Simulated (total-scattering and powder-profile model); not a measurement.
# CdSe: the same G(r) from short and from long data

Cadmoselite (CdSe), hexagonal, space group P6₃mc (No. 186); a = 4.300 Å and c = 7.020 Å. G(r) was computed from the structure for X-rays, with the data cut at Q = 8 and 18 Å⁻¹.

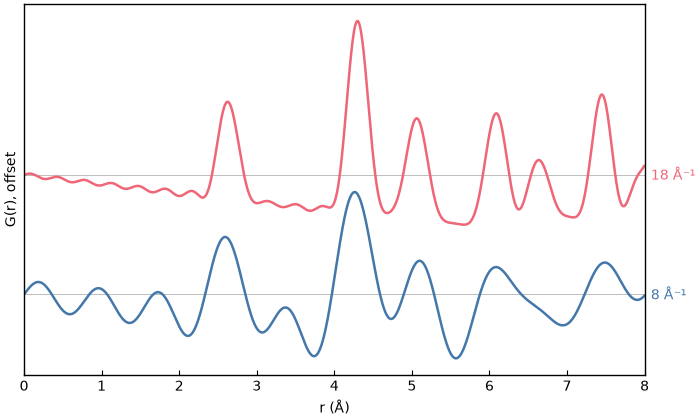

Two distances can be told apart only if they differ by about π/Q_max, which is 0.39 Å at 8 Å⁻¹ and 0.17 Å at 18 Å⁻¹. Thermal motion sets another limit: the pairs at the first distance alone give a peak about 0.26 Å wide, however far the data go. The cut also leaves ripples around every peak, with a period of about 2π/Q_max, 0.79 Å in the lowest curve. They are no distances, though they look like small peaks.
